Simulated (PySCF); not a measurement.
# KOH (SMILES [OH][K]) at TPSS/def2-TZVPPD

Aim: the vertical electron affinity of KOH at TPSS/def2-TZVPPD, from 2 runs. 

Program for the calculation: PySCF 2.14.0.

9 further runs of the same task are left out: 4 that didn't finish, 5 set aside as unsound or not needed.

## Step 1: Starting point

The species is KOH (3 atoms), meant as a singlet with charge 0. SMILES: `[OH][K]`. Geometry: relaxed at PBE0-D4/def2-TZVP.

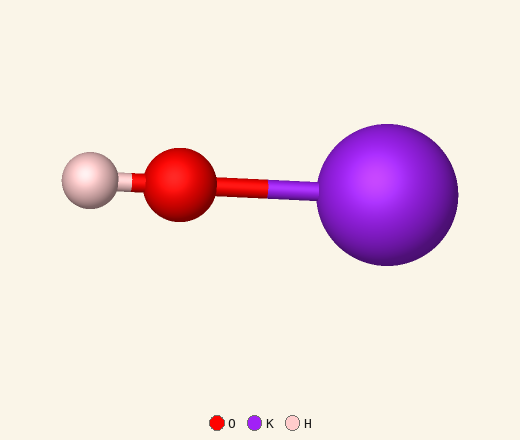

The structure, seen from a chosen angle (oxygen red, potassium purple, hydrogen pink).

## Step 2: A single-point energy at TPSS/def2-TZVPPD

Input file calc.py:

```python
from pyscf import gto, dft

mol = gto.M(
    atom='''
O     -0.696931     0.088439    -0.372087
K      2.947217    -0.596398     1.548442
H     -2.271073     0.385504    -1.201299
''',
    basis='def2-tzvppd',
    max_memory=1860,
    verbose=3,
    spin=0,
    charge=0,
    unit='bohr',
)

mf = dft.RKS(mol)
mf.xc = 'tpss'
mf.conv_tol = 1e-10
mf.grids.level = 5
mf.kernel()
if not mf.converged:
    mf = mf.newton().run(mf.mo_coeff, mf.mo_occ)

e_final = mf.e_tot
print('E = %.10f Eh' % e_final)
```

The run is started by

```bash
$ OMP_NUM_THREADS=1 python calc.py
```

Output:

```text
converged SCF energy = -675.827733119811
E = -675.8277331198 Eh
```

It took 20 s on 1 thread of Arm Neoverse V1, shared host; peak memory 0.51 GiB.

## Step 3: The doublet anion at the same level

Input file calc.py:

```python
from pyscf import gto, dft

mol = gto.M(
    atom='''
O     -0.696931     0.088439    -0.372087
K      2.947217    -0.596398     1.548442
H     -2.271073     0.385504    -1.201299
''',
    max_memory=1860,
    spin=1,
    basis='def2-tzvppd',
    verbose=4,
    unit='bohr',
    charge=-1,
)

ks = dft.UKS(mol)
ks.xc = 'tpss'
ks.grids.level = 5
ks.conv_tol = 1e-10
ks.kernel()
if not ks.converged:
    ks = ks.newton().run(ks.mo_coeff, ks.mo_occ)

energy = ks.e_tot
print('E(%s) = %.9f' % ('TPSS', energy))
```

The run is started by

```bash
$ OMP_NUM_THREADS=1 python calc.py
```

Output:

```text
PySCF version 2.14.0

[INPUT] num. atoms = 3
[INPUT] num. electrons = 29
[INPUT] charge = -1
[INPUT] spin (= nelec alpha-beta = 2S) = 1
[INPUT] symmetry False subgroup None
[INPUT] Mole.unit = bohr
[INPUT] Symbol           X                Y                Z      unit          X                Y                Z       unit  Magmom
[INPUT]  1 O     -0.368800002784   0.046799903357  -0.196899960880 AA   -0.696931000000   0.088439000000  -0.372087000000 Bohr   0.0
[INPUT]  2 K      1.559600072036  -0.315600230238   0.819400218831 AA    2.947217000000  -0.596398000000   1.548442000000 Bohr   0.0
[INPUT]  3 H     -1.201800075936   0.203999931519  -0.635700054301 AA   -2.271073000000   0.385504000000  -1.201299000000 Bohr   0.0

nuclear repulsion = 44.012769314479
number of shells = 35
number of NR pGTOs = 142
number of NR cGTOs = 93
basis = def2-tzvppd
ecp = {}

******** <class 'pyscf.dft.uks.UKS'> ********
method = UKS
initial guess = minao
damping factor = 0
level_shift factor = 0
DIIS = <class 'pyscf.scf.diis.CDIIS'>
diis_start_cycle = 1
diis_space = 8
diis_damp = 0
SCF conv_tol = 1e-10
SCF conv_tol_grad = None
SCF max_cycles = 50
direct_scf = True
direct_scf_tol = 1e-13
number electrons alpha = 15  beta = 14
XC library pyscf.dft.libxc version 7.0.0
    S. Lehtola, C. Steigemann, M. J.T. Oliveira, and M. A.L. Marques.,  SoftwareX 7, 1–5 (2018)
XC functionals = tpss
    J. Tao, J. P. Perdew, V. N. Staroverov, and G. E. Scuseria.,  Phys. Rev. Lett. 91, 146401 (2003)
    J. Tao, J. P. Perdew, V. N. Staroverov, and G. E. Scuseria.,  Phys. Rev. Lett. 91, 146401 (2003)
radial grids:
    Treutler-Ahlrichs [JCP 102, 346 (1995); DOI:10.1063/1.469408] (M4) radial grids

becke partition: Becke, JCP 88, 2547 (1988); DOI:10.1063/1.454033
pruning grids: <function nwchem_prune>
grids dens level: 5
symmetrized grids: False
atomic radii adjust function: <function treutler_atomic_radii_adjust>
small_rho_cutoff = 0
Set gradient conv threshold to 1e-05
tot grids = 109672
init E= -675.679879800662
[... the frontier-level lines of each cycle are left out ...]

cycle= 1 E= -675.527545135271  delta_E= 0.152  |g|= 0.831  |ddm|= 0.859
cycle= 2 E= -665.920222427917  delta_E= 9.61  |g|= 1.97  |ddm|= 28.8
cycle= 3 E= -675.356224596031  delta_E= -9.44  |g|= 0.822  |ddm|= 28.2
cycle= 4 E= -675.547684585153  delta_E= -0.191  |g|= 0.686  |ddm|= 1.13
cycle= 5 E= -675.723285096493  delta_E= -0.176  |g|= 0.476  |ddm|= 1.35
cycle= 6 E= -675.829504735294  delta_E= -0.106  |g|= 0.101  |ddm|= 1.55
cycle= 7 E= -675.835171501641  delta_E= -0.00567  |g|= 0.0307  |ddm|= 0.525


cycle= 8 E= -675.835635703642  delta_E= -0.000464  |g|= 0.0093  |ddm|= 0.459


cycle= 9 E= -675.83567482116  delta_E= -3.91e-05  |g|= 0.000978  |ddm|= 0.111


cycle= 10 E= -675.835676092728  delta_E= -1.27e-06  |g|= 0.000298  |ddm|= 0.0735


cycle= 11 E= -675.835676137531  delta_E= -4.48e-08  |g|= 0.000115  |ddm|= 0.00615


cycle= 12 E= -675.835676145323  delta_E= -7.79e-09  |g|= 1.96e-05  |ddm|= 0.000559


cycle= 13 E= -675.835676145657  delta_E= -3.35e-10  |g|= 8.97e-06  |ddm|= 0.000113


cycle= 14 E= -675.835676145706  delta_E= -4.83e-11  |g|= 2.25e-06  |ddm|= 0.00013


Extra cycle  E= -675.835676145701  delta_E= 4.77e-12  |g|= 4.65e-06  |ddm|= 8.99e-05
converged SCF energy = -675.835676145701  <S^2> = 0.7501247  2S+1 = 2.0001247
E(TPSS) = -675.835676146
```

Wall time 53 s (1 thread of Arm Neoverse V1, shared host); peak memory 0.51 GiB.

## Step 4: What came out

Level: TPSS/def2-TZVPPD.

```
                                         quantity          value
                        singlet KOH: total energy  -675.82773 Eh
                       singlet KOH: dipole moment         7.30 D
                         singlet KOH: HOMO energy       -3.52 eV
                         singlet KOH: LUMO energy       -1.24 eV
                       singlet KOH: HOMO–LUMO gap        2.28 eV
                      doublet anion: total energy  -675.83568 Eh
doublet anion: HOMO energy (highest over α and β)        1.14 eV
                              doublet anion: ⟨S²⟩          0.750
vertical electron affinity (to the doublet anion)       0.216 eV
```

**Reading.** At fixed nuclei the extra electron is bound by 0.22 eV (5.0 kcal/mol). The HOMO (doublet anion) lies at positive energy, 1.14 eV, as semi-local functionals often give for anions; only total energies tell whether the electron is bound.
